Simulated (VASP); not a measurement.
# SnPt: electron bands, by element

SnPt (space group P6₃/mmc, No. 194), with a = 4.101 Å and c = 5.441 Å. A PBEsol calculation by VASP (7 × 7 × 5 k-points). The size of the dots shows how much of each state lies on each element, as shares of the weight projected on atoms.

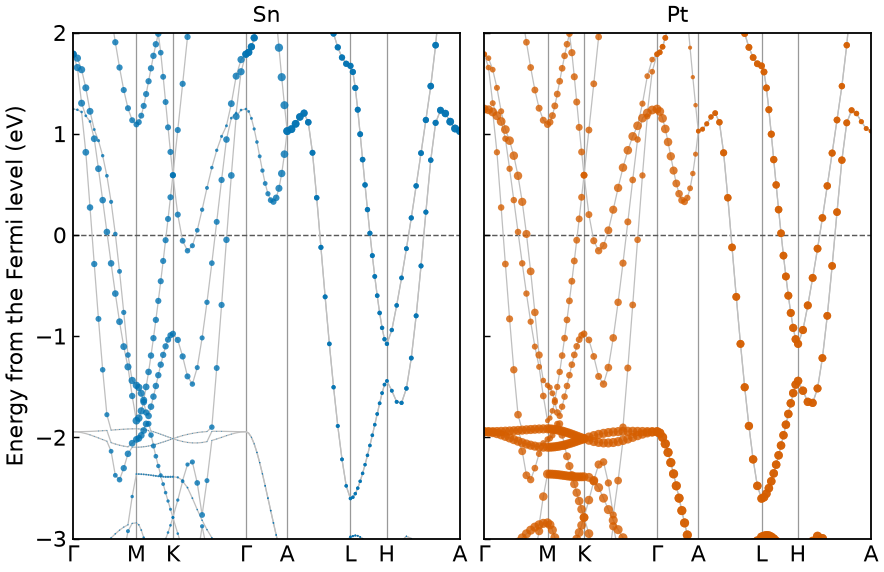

Within 0.3 eV of the Fermi level the states on these lines have 64 % of their weight on Pt and 36 % on Sn. The run leaves out spin–orbit coupling, which for Pt and Sn splits and shifts bands noticeably.

The run (VASP, SCF and bands, PBEsol, SnPt, 4 atoms, k-mesh 7×7×5, cutoff 400 eV) took 47 s on 4 MPI ranks of Intel Xeon Platinum 8259CL at 2.50GHz (Skylake/Cascade Lake), shared host.
